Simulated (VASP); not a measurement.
# Gap of SnS, level by level, part 3 of 5

Aim: compute the gap of SnS from the cheapest level upwards and hold each value against experiment. LASPH is on for some levels and off for others; the table marks which. The start is a cell from a database of measured crystal structures.

VASP 6.6.1, plane waves and PAW; the level of theory is named at each step.

Still holding for the runs below: Spin-orbit coupling is off here; with elements this heavy it splits and shifts levels by tenths of an eV or more.

So far, least gap on mesh and path (eV): step 2 (bands, level LDA, k 2×4×3) 0.720; step 3 (bands, level PBEsol, k 2×4×3) 0.708; step 4 (bands, level PBE, k 2×4×3) 0.766.

### Step 5. Bands with TB-mBJ, k 2×4×3

This step: TB-mBJ; plane waves and PAW (Sn_d, S) (VASP 6.6.1).

TB-mBJ is a local potential fitted to gaps: it costs far less than a hybrid but gives no energy.

File INCAR:

```
SYSTEM = SnS
PREC = Accurate
ENCUT = 400
EDIFF = 1E-06
NELM = 150
ISMEAR = 0
SIGMA = 0.02
LREAL = .FALSE.
ALGO = Normal
METAGGA = MBJ
LASPH = .TRUE.
NBANDS = 61
LORBIT = 11
LWAVE = .FALSE.
LCHARG = .FALSE.
KPAR = 2
NCORE = 4
```

File POSCAR:

```
SnS
1.0
   11.2000000000      0.0000000000      0.0000000000
    0.0000000000      3.9870000000      0.0000000000
    0.0000000000      0.0000000000      4.3340000000
Sn S
4 4
Direct
    0.1194000000      0.2500000000      0.1198000000
    0.3806000000      0.7500000000      0.6198000000
    0.6194000000      0.2500000000      0.3802000000
    0.8806000000      0.7500000000      0.8802000000
    0.8508000000      0.2500000000      0.4793000000
    0.6492000000      0.7500000000      0.9793000000
    0.3508000000      0.2500000000      0.0207000000
    0.1492000000      0.7500000000      0.5207000000
```

File KPOINTS:

```
Automatic mesh
0
Gamma
2 4 3
0 0 0
```

File KPOINTS_OPT:

```
Line mode
12
Line-mode
Reciprocal
  0.00000000   0.00000000   0.00000000 GAMMA
  0.00000000   0.50000000   0.00000000 X

  0.00000000   0.50000000   0.00000000 X
  0.00000000   0.50000000   0.50000000 S

  0.00000000   0.50000000   0.50000000 S
  0.00000000   0.00000000   0.50000000 Y

  0.00000000   0.00000000   0.50000000 Y
  0.00000000   0.00000000   0.00000000 GAMMA

  0.00000000   0.00000000   0.00000000 GAMMA
  0.50000000   0.00000000   0.00000000 Z

  0.50000000   0.00000000   0.00000000 Z
  0.50000000   0.50000000   0.00000000 U

  0.50000000   0.50000000   0.00000000 U
  0.50000000   0.50000000   0.50000000 R

  0.50000000   0.50000000   0.50000000 R
  0.50000000   0.00000000   0.50000000 T

  0.50000000   0.00000000   0.50000000 T
  0.50000000   0.00000000   0.00000000 Z

  0.00000000   0.00000000   0.50000000 Y
  0.50000000   0.00000000   0.50000000 T

  0.50000000   0.50000000   0.00000000 U
  0.00000000   0.50000000   0.00000000 X

  0.00000000   0.50000000   0.50000000 S
  0.50000000   0.50000000   0.50000000 R
```

PAW data sets: Sn_d and S (PBE family, release 64).

Run with:

```
mpirun -np 8 vasp_std
```

Numbers of over 12 decimals in the logs are rounded to 6 here.

Output:

```text
[banner, memory and clock lines left out]
running    8 mpi-ranks, on    1 nodes
[...]
[... a notice as in an earlier step ...]

 LDA part: xc-table for (None), standard interpolation
 POSCAR, INCAR and KPOINTS ok, starting setup
[...]
entering main loop
       N       E                     dE             d eps       ncg     rms          rms(c)
DAV:   1     0.212625607191E+04    0.21263E+04   -0.30007E+04  1594   0.148E+03
DAV:   2     0.143965915723E+04   -0.68660E+03   -0.64369E+03  1480   0.454E+02
DAV:   3     0.130601590485E+04   -0.13364E+03   -0.12788E+03  1657   0.164E+02
DAV:   4     0.129684447368E+04   -0.91714E+01   -0.90421E+01  1760   0.452E+01
[...]
DAV:  63     0.130264697227E+04    0.33981E-04   -0.63358E-10   762   0.865E-05    0.439E-05
DAV:  64     0.130264697388E+04    0.16088E-05   -0.11854E-10   762   0.636E-05    0.684E-05
DAV:  65     0.130264697425E+04    0.37319E-06   -0.48304E-11   762   0.371E-05
   1 F= 0.13026470E+04 E0= 0.13026470E+04  d E =-.682948E-33
 Start KPOINTS_OPT (optional k-point list driver)
k-point batch [1-12\144]
       N       E                     dE             ncg
DAV:   1     0.323635570261E+04   -0.75596E+04     1699
DAV:   2    -0.529498779733E+04   -0.85313E+04     1464
DAV:   3    -0.697020380876E+04   -0.16752E+04     1628
DAV:   4    -0.708127537230E+04   -0.11107E+03     1784
[...]
DAV:   8    -0.708610984108E+04   -0.11541E-03     2244
DAV:   9    -0.708610984663E+04   -0.55477E-05     1627
DAV:  10    -0.708610984694E+04   -0.31169E-06     1062
[...]
k-point batch [133-144\144]
       N       E                     dE             ncg
DAV:   1     0.295187165808E+04   -0.25324E+05     1667
DAV:   2    -0.565965087385E+04   -0.86115E+04     1480
DAV:   3    -0.724069681754E+04   -0.15810E+04     1753
DAV:   4    -0.733522419856E+04   -0.94527E+02     1752
[...]
DAV:   8    -0.733956559619E+04   -0.86015E-04     2117
DAV:   9    -0.733956560096E+04   -0.47757E-05     1616
DAV:  10    -0.733956560124E+04   -0.27774E-06     1022
```

Wall time 2 min (8 MPI ranks of AMD EPYC 9R45, shared host); peak memory 1.4 GiB.

From OUTCAR (step 5):

```text
  Total     -353.4766295   -350.8666284   -350.9257541      0.0000000      0.0000000      0.0000000
  in kB    -2926.2951147  -2904.6879341  -2905.1774128      0.0000000      0.0000000      0.0000000
  external PRESSURE =   -2912.0534872 kB  Pullay stress =       0.0000000 kB

 POSITION                                       TOTAL-FORCE (eV/Angst)
 -----------------------------------------------------------------------------------
      1.33728      0.99675      0.51921        -2.620617     -0.000000     -1.940946
      4.26272      2.99025      2.68621         2.620617     -0.000000     -1.940946
      6.93728      0.99675      1.64779        -2.620617      0.000000      1.940946
      9.86272      2.99025      3.81479         2.620617      0.000000      1.940946
      9.52896      0.99675      2.07729        -0.068407     -0.000000      0.204375
      7.27104      2.99025      4.24429         0.068407      0.000000      0.204375
      3.92896      0.99675      0.08971        -0.068407     -0.000000     -0.204375
      1.67104      2.99025      2.25671         0.068407      0.000000     -0.204375
 -----------------------------------------------------------------------------------
    total drift:                                0.000000      0.000000      0.000000

  FREE ENERGIE OF THE ION-ELECTRON SYSTEM (eV)
  ---------------------------------------------------
  free  energy   TOTEN  =      1302.6469742491 eV

  energy  without entropy=     1302.6469742491  energy(sigma->0) =     1302.64697425

[... 2 parts as in an earlier step ...]

[... 1 further part left out ...]
[key lines of the parts left out:]
E-fermi :   6.3766
```

This functional is a potential without an energy, so its energies, forces and stress mean nothing and are not read.

Electronic bands along the path, in eV, zero at the valence-band top; v1 is the highest filled band, c1 the lowest empty one:

```csv
point,v4,v3,v2,v1,c1,c2,c3,c4
Γ,-2.31,-1.31,-1.03,-0.71,1.23,3.26,3.31,3.33
X,-1.06,-1.06,-1.05,-1.05,1.57,1.57,1.90,1.90
S,-2.53,-2.53,-1.64,-1.64,3.02,3.02,3.11,3.11
Y,-1.06,-1.06,-0.07,-0.07,1.80,1.80,2.22,2.22
Γ,-2.31,-1.31,-1.03,-0.71,1.23,3.26,3.31,3.33
Z,-2.50,-2.50,-0.81,-0.81,2.85,2.85,3.06,3.06
U,-1.14,-1.14,-1.14,-1.14,1.89,1.89,1.89,1.89
R,-1.86,-1.86,-1.86,-1.86,2.88,2.88,2.88,2.88
T,-0.95,-0.95,-0.07,-0.07,1.76,1.76,2.24,2.24
Z,-2.50,-2.50,-0.81,-0.81,2.85,2.85,3.06,3.06
jump to Y,-1.06,-1.06,-0.07,-0.07,1.80,1.80,2.22,2.22
T,-0.95,-0.95,-0.07,-0.07,1.76,1.76,2.24,2.24
jump to U,-1.14,-1.14,-1.14,-1.14,1.89,1.89,1.89,1.89
X,-1.06,-1.06,-1.05,-1.05,1.57,1.57,1.90,1.90
jump to S,-2.53,-2.53,-1.64,-1.64,3.02,3.02,3.11,3.11
R,-1.86,-1.86,-1.86,-1.86,2.88,2.88,2.88,2.88
```

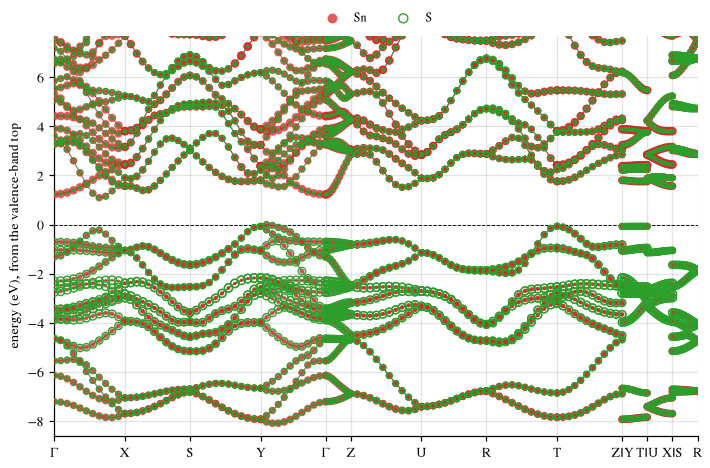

Electronic bands along the path; dots are coloured as in the legend, and their area grows with the weight.

The gap is 1.09 eV, indirect. Against LDA that is +0.37 eV; this run took 1.7 times the core time.

### Step 6. Bands with AM05, k 2×4×3

This step: AM05; plane waves and PAW (Sn_d, S) (VASP 6.6.1).

AM05 is built from the electron gas and the surface model, and does well on lattice constants.

INCAR, as its differences from that of step 5:

```diff
@@ -4,3 +4,3 @@
 EDIFF = 1E-06
-NELM = 150
+NELM = 100
 ISMEAR = 0
@@ -9,4 +9,3 @@
 ALGO = Normal
-METAGGA = MBJ
-LASPH = .TRUE.
+GGA = AM
 NBANDS = 61
```

POSCAR is that of step 5.

KPOINTS is that of step 5.

KPOINTS_OPT is that of step 5.

Run with:

```
mpirun -np 8 vasp_std
```

Output:

```text
[... set-up lines as in an earlier step ...]
 entering main loop
       N       E                     dE             d eps       ncg     rms          rms(c)
DAV:   1     0.817573117451E+03    0.81757E+03   -0.30434E+04  1635   0.151E+03
DAV:   2     0.111077019201E+03   -0.70650E+03   -0.66255E+03  1480   0.473E+02
DAV:   3    -0.276362634023E+02   -0.13871E+03   -0.13308E+03  1647   0.168E+02
DAV:   4    -0.370620596021E+02   -0.94258E+01   -0.93121E+01  1752   0.466E+01
[...]
DAV:  12    -0.362518506294E+02    0.43154E-05   -0.40209E-05  2041   0.311E-02    0.111E-02
DAV:  13    -0.362518537466E+02   -0.31173E-05   -0.97319E-06  1427   0.159E-02    0.445E-03
DAV:  14    -0.362518536969E+02    0.49751E-07   -0.64211E-07  1027   0.428E-03
   1 F= -.36251854E+02 E0= -.36251854E+02  d E =-.543650E-35
 Start KPOINTS_OPT (optional k-point list driver)
k-point batch [1-12\144]
       N       E                     dE             ncg
DAV:   1     0.347330643784E+04   -0.73227E+04     1627
DAV:   2    -0.501331904356E+04   -0.84866E+04     1464
DAV:   3    -0.668547925388E+04   -0.16722E+04     1654
DAV:   4    -0.680365298879E+04   -0.11817E+03     1736
[...]
DAV:   8    -0.680738811802E+04   -0.78765E-04     1991
DAV:   9    -0.680738811958E+04   -0.15554E-05     1289
DAV:  10    -0.680738811978E+04   -0.19788E-06     1072
[...]
k-point batch [133-144\144]
       N       E                     dE             ncg
DAV:   1     0.310410801942E+04   -0.25171E+05     1633
DAV:   2    -0.539256882917E+04   -0.84967E+04     1480
DAV:   3    -0.698260450947E+04   -0.15900E+04     1741
DAV:   4    -0.708125737740E+04   -0.98653E+02     1752
[...]
DAV:   8    -0.708428018584E+04   -0.45861E-04     1949
DAV:   9    -0.708428018749E+04   -0.16424E-05     1232
DAV:  10    -0.708428018771E+04   -0.22037E-06      964
```

Run time: 72 s. Hardware: 8 MPI ranks; peak memory 1.4 GiB.

From OUTCAR (step 6):

```text
  Total        0.1909329     -0.8742039     -1.1121563      0.0000000      0.0000000      0.0000000
  in kB        1.5806586     -7.2371929     -9.2071085      0.0000000      0.0000000      0.0000000
  external PRESSURE =      -4.9545476 kB  Pullay stress =       0.0000000 kB

 POSITION                                       TOTAL-FORCE (eV/Angst)
 -----------------------------------------------------------------------------------
      1.33728      0.99675      0.51921        -0.018922     -0.000000      0.016846
      4.26272      2.99025      2.68621         0.018922      0.000000      0.016846
      6.93728      0.99675      1.64779        -0.018922     -0.000000     -0.016846
      9.86272      2.99025      3.81479         0.018922     -0.000000     -0.016846
      9.52896      0.99675      2.07729         0.127849     -0.000000      0.025716
      7.27104      2.99025      4.24429        -0.127849     -0.000000      0.025716
      3.92896      0.99675      0.08971         0.127849     -0.000000     -0.025716
      1.67104      2.99025      2.25671        -0.127849     -0.000000     -0.025716
 -----------------------------------------------------------------------------------
    total drift:                                0.000000      0.000000      0.000000

  FREE ENERGIE OF THE ION-ELECTRON SYSTEM (eV)
  ---------------------------------------------------
  free  energy   TOTEN  =       -36.2518536969 eV

  energy  without entropy=      -36.2518536969  energy(sigma->0) =      -36.25185370

[... 2 parts as in an earlier step ...]

[... 1 further part left out ...]
[key lines of the parts left out:]
E-fermi :   6.2171
```

Electronic bands along the path, in eV, zero at the valence-band top; v1 is the highest filled band, c1 the lowest empty one:

```csv
point,v4,v3,v2,v1,c1,c2,c3,c4
Γ,-1.91,-1.20,-0.79,-0.54,0.88,2.87,2.91,2.99
X,-1.03,-1.03,-0.94,-0.94,1.22,1.22,1.63,1.63
S,-2.42,-2.42,-1.47,-1.47,2.77,2.77,2.96,2.96
Y,-0.99,-0.99,-0.11,-0.11,1.46,1.46,1.96,1.96
Γ,-1.91,-1.20,-0.79,-0.54,0.88,2.87,2.91,2.99
Z,-2.13,-2.13,-0.62,-0.62,2.60,2.60,2.66,2.66
U,-1.10,-1.10,-1.10,-1.10,1.60,1.60,1.60,1.60
R,-1.66,-1.66,-1.66,-1.66,2.60,2.60,2.60,2.60
T,-0.78,-0.78,-0.07,-0.07,1.41,1.41,1.90,1.90
Z,-2.13,-2.13,-0.62,-0.62,2.60,2.60,2.66,2.66
jump to Y,-0.99,-0.99,-0.11,-0.11,1.46,1.46,1.96,1.96
T,-0.78,-0.78,-0.07,-0.07,1.41,1.41,1.90,1.90
jump to U,-1.10,-1.10,-1.10,-1.10,1.60,1.60,1.60,1.60
X,-1.03,-1.03,-0.94,-0.94,1.22,1.22,1.63,1.63
jump to S,-2.42,-2.42,-1.47,-1.47,2.77,2.77,2.96,2.96
R,-1.66,-1.66,-1.66,-1.66,2.60,2.60,2.60,2.60
```

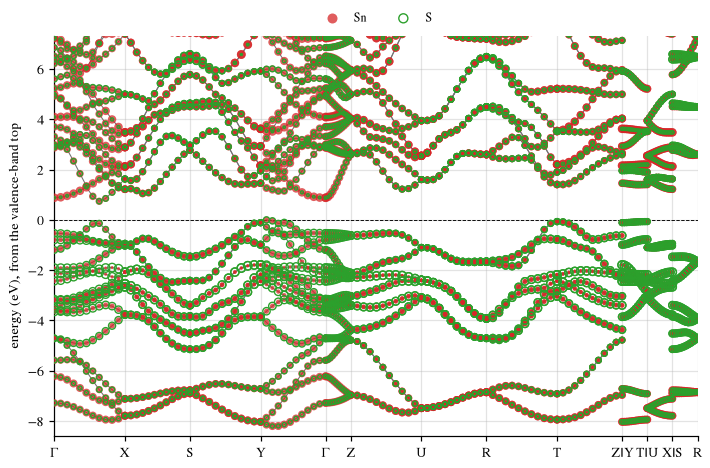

Electronic bands along the path; dots are coloured as in the legend, and their area grows with the weight.

The gap is 0.74 eV, indirect. Against LDA that is +0.02 eV; the cost is about the same.

### Step 7. Starting orbitals for the hybrid

This step: PBE; plane waves and PAW (Sn_d, S) (VASP 6.6.1).

A hybrid converges badly from random orbitals, so a cheap semilocal run writes a WAVECAR on the same mesh first.

File INCAR:

```
SYSTEM = SnS
PREC = Accurate
ENCUT = 400
EDIFF = 1E-05
NELM = 100
ISMEAR = 0
SIGMA = 0.02
LREAL = .FALSE.
ALGO = Normal
GGA = PE
NBANDS = 49
LORBIT = 11
LWAVE = .TRUE.
LCHARG = .FALSE.
KPAR = 2
NCORE = 4
```

POSCAR is that of step 6.

KPOINTS is that of step 6.

Run with:

```
mpirun -np 8 vasp_std
```

Output:

```text
[... set-up lines as in an earlier step ...]
 entering main loop
       N       E                     dE             d eps       ncg     rms          rms(c)
DAV:   1     0.825132263293E+03    0.82513E+03   -0.32089E+04  1224   0.188E+03
DAV:   2     0.108113816587E+03   -0.71702E+03   -0.69598E+03  1176   0.556E+02
DAV:   3    -0.273054223426E+02   -0.13542E+03   -0.12936E+03  1418   0.197E+02
DAV:   4    -0.363571804147E+02   -0.90518E+01   -0.88942E+01  1390   0.529E+01
DAV:   5    -0.367318345091E+02   -0.37465E+00   -0.37393E+00  1406   0.110E+01    0.120E+01
DAV:   6    -0.354241402254E+02    0.13077E+01   -0.28011E+00  1668   0.803E+00    0.801E+00
DAV:   7    -0.354358037439E+02   -0.11664E-01   -0.10095E+00  1479   0.350E+00    0.272E+00
DAV:   8    -0.354246403902E+02    0.11163E-01   -0.11649E-01  1605   0.207E+00    0.494E-01
DAV:   9    -0.354248320874E+02   -0.19170E-03   -0.14643E-02  1454   0.729E-01    0.142E-01
DAV:  10    -0.354250042008E+02   -0.17211E-03   -0.12041E-03  1581   0.169E-01    0.954E-02
DAV:  11    -0.354250947606E+02   -0.90560E-04   -0.25260E-04  1493   0.843E-02    0.291E-02
DAV:  12    -0.354250989634E+02   -0.42028E-05   -0.43973E-05  1196   0.332E-02
   1 F= -.35425099E+02 E0= -.35425099E+02  d E =-.539818E-33
 writing wavefunctions
```

It took 6.2 s on 8 MPI ranks; peak memory 1.2 GiB.

OUTCAR, selected parts (step 7):

```text
   k-points           NKPTS =     12   k-points in BZ     NKDIM =     12   number of bands    NBANDS=     49

   NELECT =      80.0000    total number of electrons

 E-fermi :   6.2780

 k-point     1 :       0.0000    0.0000    0.0000
  band No.  band energies     occupation
    ...
     36       4.0782      2.00000
     37       4.2969      2.00000
     38       5.0265      2.00000
     39       5.4178      2.00000
     40       5.6795      2.00000
     41       7.1446      0.00000
     42       9.1402      0.00000
     43       9.1817      0.00000
     44       9.2491      0.00000
     45       9.5663      0.00000
    ...

  Total        3.4609376      2.4687073      2.0362384      0.0000000      0.0000000      0.0000000
  in kB       28.6517521     20.4374644     16.8572231      0.0000000      0.0000000      0.0000000
  external PRESSURE =      21.9821465 kB  Pullay stress =       0.0000000 kB

 POSITION                                       TOTAL-FORCE (eV/Angst)
 -----------------------------------------------------------------------------------
      1.33728      0.99675      0.51921        -0.123525     -0.000000     -0.052355
      4.26272      2.99025      2.68621         0.123525     -0.000000     -0.052355
      6.93728      0.99675      1.64779        -0.123525      0.000000      0.052355
      9.86272      2.99025      3.81479         0.123525      0.000000      0.052355
      9.52896      0.99675      2.07729         0.191751      0.000000     -0.046989
      7.27104      2.99025      4.24429        -0.191751      0.000000     -0.046989
      3.92896      0.99675      0.08971         0.191751      0.000000      0.046989
      1.67104      2.99025      2.25671        -0.191751      0.000000      0.046989
 -----------------------------------------------------------------------------------
    total drift:                                0.000000      0.000000      0.000000

  FREE ENERGIE OF THE ION-ELECTRON SYSTEM (eV)
  ---------------------------------------------------
  free  energy   TOTEN  =       -35.4250989634 eV

  energy  without entropy=      -35.4250989634  energy(sigma->0) =      -35.42509896

[... 8 parts as in an earlier step ...]

[... 8 further parts left out ...]
```

The gap is read on the k-mesh alone, so it is an upper bound where the band edges lie off the mesh.

A gap read on the k-mesh alone can miss the band edges.

Numbers from this step:

| Property | Result |
| --- | --- |
| SCF cycles | 12 |
| bands | 49 |
| free energy (TOTEN) | -35.43 eV |
| Fermi energy | 6.278 eV |
| pressure | 2.198 GPa |
| valence top at k | 0, 0, 0.3333 |
| conduction bottom at k | 0, 0, 0 |
| least direct gap at k | 0, 0, 0.3333 |
| gap on the k-mesh | 1.033 eV |
| least direct gap on the k-mesh | 1.280 eV |

Force by atom:

```
atom  x (eV/Å)  y (eV/Å)  z (eV/Å)   size
 Sn1    -0.124     0.000    -0.052  0.134
 Sn2     0.124     0.000    -0.052  0.134
 Sn3    -0.124     0.000     0.052  0.134
 Sn4     0.124     0.000     0.052  0.134
  S5     0.192     0.000    -0.047  0.197
  S6    -0.192     0.000    -0.047  0.197
  S7     0.192     0.000     0.047  0.197
  S8    -0.192     0.000     0.047  0.197
```

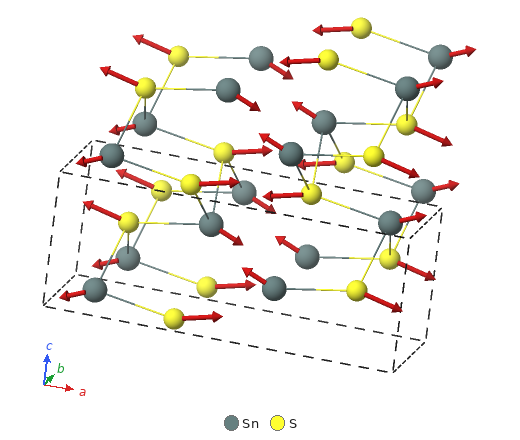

Force as arrows, the longest 0.197 eV/Å. 1×2×2 cells are drawn.

(Continued in part 4 of 5.)

[Lines on the potential files, build, host, timing and source positions are cut from VASP's logs without a mark.]

[Logs are printed without paths, hosts, clocks, repeated set-up lines and the standing remarks that a program may print on its own settings, such as how far it seeks lower states.]

[Hosts, paths, dates, database ids (printed as entryN), source tags and the programs' standing remarks are cut or masked in the printed files.]

[A measured line is paired with the nearest computed mode of its activity, which favours agreement.]

[In band tables of VASP the shares of atoms and orbitals are scaled to a sum of 1 inside the atoms' spheres.]
